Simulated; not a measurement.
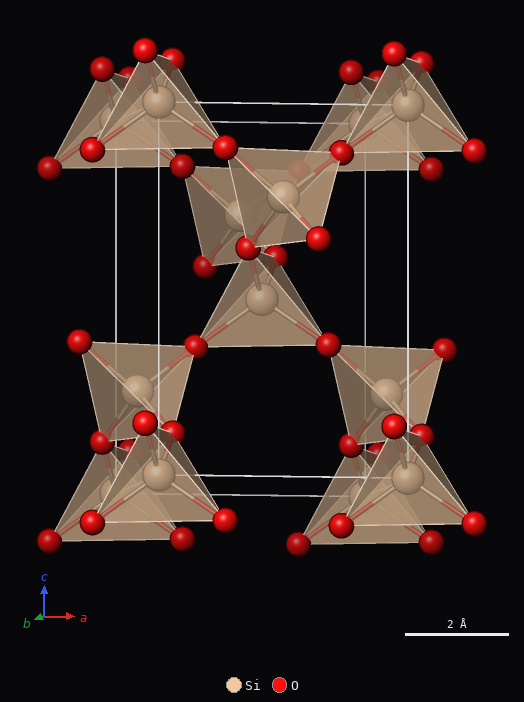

Figure 1. The structure as given in the input (polyhedral view of the cell 2 times as large as that of the calculation, set on its symmetry axes, seen at an oblique angle; polyhedra are completed across the faces of the cell).

**Single-point calculation, with input and output: SiO$_{2}$**

SiO$_{2}$ (6 atoms in the cell), computed with DFT, HSE06, plane waves, PAW, no spin polarisation (unnamed code).

The structure derives from an entry of the Crystallography Open Database. The geometry comes from this level: r2SCAN.

## Output
```
Warning: output.stress: scf.convergence.dr2_threshold = 1e-7 eV (the SCF's general default) is looser than the 6e-10 eV advised for a printed stress (1e-10 eV for each atom of the cell: 6). What an SCF threshold leaves in a stress goes as its square root, and in the free energy as the threshold itself, and one threshold admits the most on a small cell: of the crystals measured, under no hybrid functional and no lock of the moments, on runs that ended without the residual-converged pass, on stresses that held no estimate of that error, the worst erred by over 100 MPa in a component at 1e-7 eV an atom and by under 5 at 1e-10. Set scf.convergence.dr2_threshold to 6e-10 eV or tighter. The threshold is an SCF's pass mark: one that does not reach it within its budget of iterations ends unconverged, or closes short of it on a stop that the run arms, and scf.convergence.dr2_threshold's page says what that costs each kind of run
Warning: output.stress: scf.exx.energy_threshold = 1e-6 eV is looser than the 6e-8 eV advised for a stress under a hybrid functional (1e-8 eV for each atom of the cell: 6). Every SCF of the exchange loop can meet its threshold on dr2 while the loop round them stops early: no threshold on dr2 bounds what that leaves in the stress. Set scf.exx.energy_threshold to 6e-8 eV or tighter. The threshold is the loop's pass mark: a loop that does not reach it within its budget of cycles ends unconverged, and scf.exx.energy_threshold's page has the law
scf.n_extra_bands = 5 over 16 filled bands (N_el = 32.0): the run solves 21 bands
Engine: dft, aarch64-unknown-linux-gnu
Pseudopotentials: kind: paw
Pseudopotential: Si, paw, valence charge 4, recommended cutoff 420 eV (normal), Si.paw
Pseudopotential: O, paw, valence charge 6, recommended cutoff 420 eV (normal), O.paw
Functional definition: HSE06
  parameter a = 0.25
  parameter omega = 0.11/bohr
  exchange = pbe_x - a*pbe_x_sr(omega) + a*exact_x_sr(omega)
  correlation = pbe_c
davidson cushion auto → on  (no smearing: the cushion is to keep the highest requested band from converging to the state above it; pin scf.eigensolver.cushion to override)
Crystal: 6 atoms, lattice volume = 89.406 Å³
Basis set: ecut = 420 eV, 1753 PW (Γ), exchange–correlation on 72×72×72 points (8 copies of the dense FFT grid, shifted against one another)
Bands: 21, of which v1, the nominal top of the filled ones, is band 16 counted from 1 (15 counted from 0)
Symmetry: 8 space group operations
Space group: I-42d (ITA 122), of the structure as read, at distance tolerance 4.5e-5 Å
k-points: 13 of 64 (time reversal used)
Non-local potential: Si, projectors of the file, l = 0: 2, l = 1: 2, l = 2: 2
Non-local potential: O, projectors of the file, l = 0: 2, l = 1: 2, l = 2: 1
PAW form: soft (Blöchl's): semilocal exchange-correlation on the pseudo side does not see the compensation charge
PAW frozen core: Si, regenerated for the run's functional, and the local potential with it (the file was generated under x = pbe(κ = 0.804, μ = 0.2195149727645171), c = pbe(β = 0.06672455060314922))
PAW frozen core: O, regenerated for the run's functional, and the local potential with it (the file was generated under x = pbe(κ = 0.804, μ = 0.2195149727645171), c = pbe(β = 0.06672455060314922))
PAW one-centre angular grid: Si, 110 points (default); XC on 64 Gauss nodes
PAW one-centre angular grid: O, 110 points (default); XC on 96 Gauss nodes
Initial density: superposition of atomic densities (neutral atoms: chi_scale 0, normalization atom), corrected by the library's trained network
Initial wavefunctions: pseudopotential atomic-orbital guess
Functional: x = pbe(κ = 0.804, μ = 0.2195149727645171), c = pbe(β = 0.06672455060314922), warm-up for x = pbe(κ = 0.804, μ = 0.2195149727645171) + 0.25 (exact − pbe) at short range (hse, ω = 0.20786987370883472 Å⁻¹), c = pbe(β = 0.06672455060314922); HSE06 as pw.x's `hse` composes it (authors' and Libxc's form: `xc: wpbeh`)
SCF iter   1: F=—  HF=-3548.170620 eV  |F-HF|=—  |Δ(HF+E_count)|=         —  Δρ=9.77e-4  dr2=2.73e-4  ethr=1.77e-3  ⟨swp⟩=2.0  Hψ=2115  notcnv=0
preconditioner: auto → none  [insulator: Δε(μ)=5.935 eV  Ē_g=16.405 eV  n_scr=14 (ndim 8)  ℏωp=22.2 eV  f_vac=0.251]
SCF iter   2: F=-3548.172403 eV  HF=-3548.171956 eV  |F-HF|=4.48e-4  |Δ(HF+E_count)|=   1.34e-3  Δρ=5.02e-4  dr2=6.82e-5  ethr=8.54e-7  ⟨swp⟩=5.2  Hψ=1025  notcnv=0
SCF 1 stopped early in 2 iterations: F = -3548.172403 eV  dr2 = 6.82e-5
  greatest PAW one-centre occupation: 0.862 electrons in one spin orbital (limit 2), on the O atom at site 5 (counted from 0), in its partial waves of l = 0
Initial density: handed on by an earlier stage of this run
Initial wavefunctions: those handed on with the density
Functional: x = pbe(κ = 0.804, μ = 0.2195149727645171) + 0.25 (exact − pbe) at short range (hse, ω = 0.20786987370883472 Å⁻¹), c = pbe(β = 0.06672455060314922); HSE06 as pw.x's `hse` composes it (authors' and Libxc's form: `xc: wpbeh`)
Exchange kernel: α = 0.2500, screened, ω = 0.2079 Å⁻¹, Wigner–Seitz truncation, v(0) = 1044.1439 eV·Å³, q-mesh 4×4×4, nearest image of the exchange supercell L = 19.78 Å, pair-density grid 20×20×20, without the augmentation charges, whose exchange is taken in its separable form by FFT convolution over the k-point mesh (sized by the pseudopotential files, 30×30×27 at the most), smooth part of the exact exchange by density-matrix convolution
Frozen-core exchange: fock
SCF iter   1: F=—  HF=-3548.892117 eV  |F-HF|=—  |Δ(HF+E_count)|=         —  Δρ=6.32e-3  dr2=2.60e-2  ethr=2.13e-6  ⟨swp⟩=8.2  Hψ=1539  notcnv=0
preconditioner: auto → none  [insulator: Δε(μ)=7.732 eV  Ē_g=18.859 eV  n_scr=14 (ndim 8)  ℏωp=22.2 eV  f_vac=0.249]
SCF iter   2: F=—  HF=-3548.883721 eV  |F-HF|=—  |Δ(HF+E_count)|=   8.40e-3  Δρ=3.50e-3  dr2=4.36e-3  ethr=2.13e-6  ⟨swp⟩=4.2  Hψ=1092  notcnv=0
SCF iter   3: F=—  HF=-3548.892742 eV  |F-HF|=—  |Δ(HF+E_count)|=   9.02e-3  Δρ=1.44e-3  dr2=1.86e-3  ethr=2.13e-6  ⟨swp⟩=4.4  Hψ=918  notcnv=0
iter 4 solved again at ethr=1.55e-8 eV; its pass at ethr=2.13e-6 eV (dr2=4.97e-6 eV) is discarded
SCF iter   4: F=—  HF=-3548.892133 eV  |F-HF|=—  |Δ(HF+E_count)|=   6.09e-4  Δρ=1.10e-4  dr2=1.77e-5  ethr=1.55e-8  ⟨swp⟩=3.8  Hψ=1722  notcnv=0  defer=1
SCF iter   5: F=—  HF=-3548.892255 eV  |F-HF|=—  |Δ(HF+E_count)|=   1.22e-4  Δρ=1.72e-4  dr2=2.27e-5  ethr=1.55e-8  ⟨swp⟩=5.2  Hψ=1107  notcnv=0
SCF iter   6: F=-3548.892247 eV  HF=-3548.892248 eV  |F-HF|=1.05e-6  |Δ(HF+E_count)|=   7.00e-6  Δρ=1.97e-5  dr2=5.95e-7  ethr=1.55e-8  ⟨swp⟩=4.1  Hψ=1005  notcnv=0
SCF 2 stopped early in 6 iterations: F = -3548.892247 eV  dr2 = 5.95e-7
  Residual-converged pass: ⟨swp⟩=3.9  Hψ=753  notcnv=0  max |occ|·‖R‖ = 6.3e-6 eV (tolerance 6.7e-6 eV)  dr2=5.99e-7  dr2_onsite=9.36e-9  max |Δocc| = 0.0e0
  greatest PAW one-centre occupation: 0.866 electrons in one spin orbital (limit 2), on the O atom at site 3 (counted from 0), in its partial waves of l = 0
hybrid outer 1: dexx = +1.120e-2 eV, tail = 1.63e-5 eV
Exchange kernel: α = 0.2500, screened, ω = 0.2079 Å⁻¹, Wigner–Seitz truncation, v(0) = 1044.1439 eV·Å³, q-mesh 4×4×4, nearest image of the exchange supercell L = 19.78 Å, pair-density grid 20×20×20, without the augmentation charges, whose exchange is taken in its separable form by FFT convolution over the k-point mesh (sized by the pseudopotential files, 30×30×27 at the most), smooth part of the exact exchange by density-matrix convolution
Frozen-core exchange: fock
SCF iter   1: F=—  HF=-3548.892310 eV  |F-HF|=—  |Δ(HF+E_count)|=         —  Δρ=3.05e-5  dr2=2.02e-7  ethr=2.55e-7  ⟨swp⟩=3.8  Hψ=676  notcnv=0
preconditioner: auto → none  [insulator: Δε(μ)=7.720 eV  Ē_g=18.835 eV  n_scr=14 (ndim 8)  ℏωp=22.2 eV  f_vac=0.256]
SCF iter   2: F=—  HF=-3548.892311 eV  |F-HF|=—  |Δ(HF+E_count)|=   5.81e-7  Δρ=2.07e-5  dr2=2.27e-7  ethr=5.77e-10  ⟨swp⟩=6.0  Hψ=1153  notcnv=0  defer=9
SCF iter   3: F=—  HF=-3548.892311 eV  |F-HF|=—  |Δ(HF+E_count)|=   6.22e-8  Δρ=4.12e-6  dr2=7.02e-9  ethr=5.77e-10  ⟨swp⟩=3.4  Hψ=781  notcnv=0
SCF iter   4: F=-3548.892311 eV  HF=-3548.892311 eV  |F-HF|=4.38e-9  |Δ(HF+E_count)|=   3.72e-8  Δρ=3.02e-6  dr2=5.16e-9  ethr=1.30e-11  ⟨swp⟩=5.7  Hψ=1116  notcnv=0  defer=10
SCF 3 converged in 4 iterations: F = -3548.892311 eV  dr2 = 5.16e-9
  Residual-converged pass: ⟨swp⟩=2.9  Hψ=585  notcnv=0  max |occ|·‖R‖ = 7.7e-7 eV (tolerance 7.7e-7 eV)  dr2=5.18e-9  dr2_onsite=3.40e-10  max |Δocc| = 0.0e0
  greatest PAW one-centre occupation: 0.866 electrons in one spin orbital (limit 2), on the O atom at site 5 (counted from 0), in its partial waves of l = 0
```

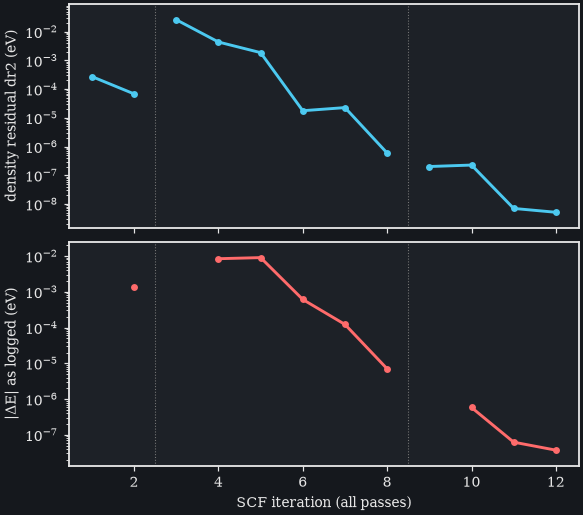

Figure 2. Convergence of the self-consistent field: density residual dr2 and size of the energy change against the SCF iteration. The run starts with a semilocal functional; after that each stretch between dotted lines is one SCF of the hybrid functional between two exact rebuilds of the exchange operator by the outer loop. Early passes are stopped at a loose threshold. The passes take 2, 6 and 4 iterations.

```
hybrid outer 2: dexx = +1.984e-7 eV, tail = 1.44e-8 eV, Δε = 7.19e-4 eV (about 2.49e-5 eV left of the loop's levels), ΔF = 4.16e-3 eV/Å (tail 3.46e-4)
NSCF: frozen V_eff on 9 k-points
hybrid SCF converged: 2 outer / 10 inner (+2 warm-up), last move |dexx| = 1.98e-7 eV, tail = 1.44e-8 eV
Stability not checked: this state was not tested for a lower state beside it, because the functional holds exact exchange (a hybrid, or Hartree-Fock), whose exchange loop this test does not read (fock_operator; see scf.lower_state_search)
Free energy (F): -3548.892311 eV
Frozen-core exchange: fock
Harris-Foulkes:  -3548.892311 eV  (|F-HF|=4.38e-9)
Internal energy: -3548.892311 eV  (E = F + TS)
E sigma→0 (E₀):  -3548.892311 eV
Fermi energy:    -0.527878 eV
--- Per-component energies (eV) ---
  E_band       = -245.664426
  E_kinetic    = 809.989659
  E_local      = -2339.574763  (includes V_loc(G=0)·N_el)
  E_nonlocal   = 234.990746
  E_hartree    = 869.076371
  E_xc         = -328.720232
  E_vxc        = -378.608232  (∫ρ·V_xc dr)
  E_exx        = -92.214243  (= α·E_x^exact, valence–valence)
  E_paw        = -1651.577100  (= ΣΔE_a)
  E_vpaw       = -126.192991  (= ΣTr[D̂ρ^β])
  E_aug_tail   = 0.010372  (compensation charges beyond the density's cutoff)
  E_ewald      = -1050.648248
  E_core_change = -0.224872  (= ΣΔE_core)
  E_smearing   = -0.000000  (= −TS)
  E_closure    = 0.000000  (closes the sum)
  Σ components = -3548.892311   (vs F -3548.892311, Δ=0.00e0)
--- Forces (eV/Å), atoms counted from 1 ---
  atom   1  Si     0.00000000    -0.00000000     0.00000000
  atom   2  Si     0.00000000     0.00000000     0.00000000
  atom   3  O      0.00000000    -0.06145526     0.00000000
  atom   4  O     -0.06145526     0.00000000     0.00000000
  atom   5  O     -0.00000000     0.06145526    -0.00000000
  atom   6  O      0.06145526     0.00000000    -0.00000000
  max |Σ_I F_I| component: 1.65e-17 eV/Å
--- Stress (GPa, compression-positive) ---
       -0.008791       0.000000       0.000000
        0.000000      -0.008791       0.000000
        0.000000       0.000000      -0.019755
  P = ⅓ Tr σ = -0.0124 GPa (-0.124 kbar)
--- Band table (eV; the first three rows and the last of 13) ---
  k-point 0: bands = ["-21.2704", "-19.0916", "-19.0916", "-19.0287", "-10.1515", "-6.2604", "-6.2604", "-5.9790", "-3.2352", "-2.7754", "-2.1525", "-2.1525", "-2.1020", "-1.2889", "-0.5279", "-0.5279", "7.1918", "10.2838", "12.3215", "12.3215", "12.3513"]
  k-point 1: bands = ["-21.0065", "-19.4889", "-19.1047", "-19.0593", "-9.5122", "-6.7779", "-5.9421", "-5.6975", "-3.3864", "-2.7616", "-2.5831", "-2.3727", "-2.1595", "-1.2136", "-0.7069", "-0.6857", "8.4243", "11.0019", "11.3707", "11.7562", "12.9187"]
  k-point 2: bands = ["-20.3094", "-20.3094", "-19.1040", "-19.1040", "-8.0724", "-8.0724", "-5.5038", "-5.5038", "-3.3579", "-3.3579", "-2.7126", "-2.7126", "-1.5549", "-1.5549", "-0.8721", "-0.8721", "10.5240", "10.5240", "11.8162", "11.8162", "12.7244"]
  k-point 12: bands = ["-20.2993", "-20.2993", "-19.1266", "-19.1266", "-7.8723", "-7.8723", "-5.6035", "-5.6035", "-3.1463", "-3.1463", "-2.7099", "-2.7099", "-2.1032", "-2.1032", "-0.8461", "-0.8461", "10.2869", "10.2869", "11.7362", "11.7362", "13.3925"]
```

## File bands.tsv
```
# k_distance	band_0	band_1	band_2	band_3	band_4	band_5	band_6	band_7	band_8	band_9	band_10	band_11	band_12	band_13	band_14	band_15	band_16	band_17	band_18	band_19	band_20
# fermi_ev = -0.527878
# lock_threshold_ev = 1e-6
# [0, 0, 0] at k_distance = 0.000000
# [0, 0, 0.5] at k_distance = 0.898655
# [0.25, 0.25, 0.25] at k_distance = 1.328087
# [0, 0.5, 0] at k_distance = 1.963532
# [0.5, 0.5, -0.5] at k_distance = 2.730476
# [0.3641757741, 0.6358242259, -0.3641757741] at k_distance = 3.075711
# [-0.3641757741, 0.3641757741, 0.3641757741] at k_distance = 4.112309
# [-0.2283515483, 0.2283515483, 0.5] at k_distance = 4.457544
# [0.5, 0.5, -0.2283515483] at k_distance = 5.494142
# levels_relative_to = fermi_ev
# free_energy_ev = -3548.892311
# largest_residual_norms_ev = 2.024e-4 3.211e-4 3.214e-4 2.866e-4 1.127e-3 1.079e-3 1.081e-3 1.675e-3 1.119e-3 1.967e-3 1.348e-3 1.788e-3 2.020e-3 1.294e-3 1.003e-3 1.005e-3 1.761e-3 1.793e-3 2.186e-3 2.049e-3 2.013e-3
0.000000	-20.742541	-18.563761	-18.563761	-18.500799	-9.623622	-5.732502	-5.732502	-5.451078	-2.707293	-2.247558	-1.624622	-1.624622	-1.574103	-0.761013	0.000000	0.000000	7.719649	10.811664	12.849418	12.849418	12.879222
0.898655	-19.781556	-19.781556	-18.576164	-18.576164	-7.544524	-7.544524	-4.975953	-4.975953	-2.830040	-2.830040	-2.184674	-2.184674	-1.027071	-1.027071	-0.344261	-0.344261	11.051893	11.051893	12.344114	12.344114	13.252326
1.328087	-19.781122	-19.781122	-18.576890	-18.576890	-7.520947	-7.520947	-5.054730	-5.054730	-2.888914	-2.888914	-1.939956	-1.939956	-1.046250	-1.046250	-0.461003	-0.461003	11.414501	11.414501	11.575439	11.575439	13.459091
1.963532	-20.274954	-19.238686	-18.580837	-18.543688	-8.573104	-6.217807	-5.417070	-5.226834	-2.974936	-2.434976	-2.179901	-1.692123	-1.567819	-0.814553	-0.498976	-0.151684	10.241909	10.783807	11.655688	12.320962	12.967579
2.730476	-19.771375	-19.771375	-18.598741	-18.598741	-7.344463	-7.344463	-5.075606	-5.075606	-2.618453	-2.618453	-2.181973	-2.181973	-1.575361	-1.575361	-0.318180	-0.318180	10.814814	10.814814	12.264102	12.264102	13.920410
3.075711	-19.949878	-19.591913	-18.598794	-18.583086	-7.777451	-6.978906	-5.227626	-5.008970	-2.998529	-2.443294	-2.418115	-1.645746	-1.473387	-1.193320	-0.656948	-0.266475	11.143006	11.260686	11.289645	12.163344	13.196462
4.112309	-19.949878	-19.591913	-18.598794	-18.583086	-7.777451	-6.978906	-5.227626	-5.008970	-2.998529	-2.443294	-2.418115	-1.645746	-1.473387	-1.193320	-0.656948	-0.266475	11.143006	11.260686	11.289645	12.163344	13.196462
4.457544	-19.776368	-19.776368	-18.587213	-18.587213	-7.439227	-7.439227	-5.060262	-5.060262	-2.878689	-2.878689	-2.022490	-2.022490	-1.120280	-1.120280	-0.478860	-0.478860	11.414629	11.414629	11.684345	11.684345	12.996818
5.494142	-19.776368	-19.776368	-18.587213	-18.587213	-7.439227	-7.439227	-5.060262	-5.060262	-2.878689	-2.878689	-2.022490	-2.022490	-1.120280	-1.120280	-0.478860	-0.478860	11.414629	11.414629	11.684345	11.684345	12.996818
```

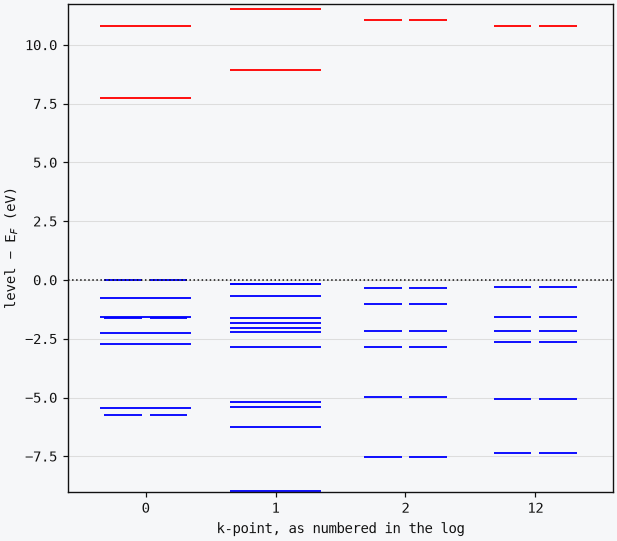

Figure 3. Kohn–Sham levels near the Fermi level (dotted) at the few k-points that the log prints; levels within 0.02 eV of each other stand side by side. Among these points the highest filled and lowest empty levels are 7.72 eV apart, which is the gap on the mesh.

The run was set up as follows.

## Input file
```yaml
crystal:
  lattice:
    - [-2.4719631827, 2.4719631827, 3.6578426547]
    - [2.4719631827, -2.4719631827, 3.6578426547]
    - [2.4719631827, 2.4719631827, -3.6578426547]
  atoms:
    - { symbol: Si, position: [0.0, 0.0, 0.0] }
    - { symbol: Si, position: [0.75, 0.25, 0.5] }
    - { symbol: O, position: [0.9733623328, 0.625, 0.8483623328] }
    - { symbol: O, position: [0.375, 0.2233623328, 0.3483623328] }
    - { symbol: O, position: [0.7766376672, 0.125, 0.1516376672] }
    - { symbol: O, position: [0.875, 0.0266376672, 0.6516376672] }
kpoints:
  mp_grid: { grid: [4, 4, 4] }
  band_path:
    path:
      - [0.0, 0.0, 0.0]
      - [0.0, 0.0, 0.5]
      - [0.25, 0.25, 0.25]
      - [0.0, 0.5, 0.0]
      - [0.5, 0.5, -0.5]
      - [0.3641757741, 0.6358242259, -0.3641757741]
      - [-0.3641757741, 0.3641757741, 0.3641757741]
      - [-0.2283515483, 0.2283515483, 0.5]
      - [0.5, 0.5, -0.2283515483]
    npoints: 1
hamiltonian:
  xc: hse06
scf:
  occupations: { method: fixed }
  n_extra_bands: 5
output:
  forces: true
  stress: true
  eigenvalues: true
```

Launched with:
```bash
dft run input.yaml --threads 4 --pin off --max-ram 5529MiB --backend cpu --events-out ev --progress --plain --runs-dir out
```

## Results in brief

- outcome: converged
- space group (tolerance 0.01 Å): I-42d (122)
- electrons treated: 32
- free energy: −3548.8923 eV
- Fermi energy: −0.528 eV
- gap on the k-point mesh: 7.72 eV
- pressure: −0.01 GPa
- largest force (length of the vector): 0.061 eV/Å
- hardware: 4 threads of Arm Neoverse N1, 98 GiB of memory available, shared host
- wall time: 68 s (CPU time 4.1 min)
- peak memory: 1 GiB

The program warns: the exchange loop's threshold is looser than advised for the stress; the SCF threshold is looser than advised for the printed stress.
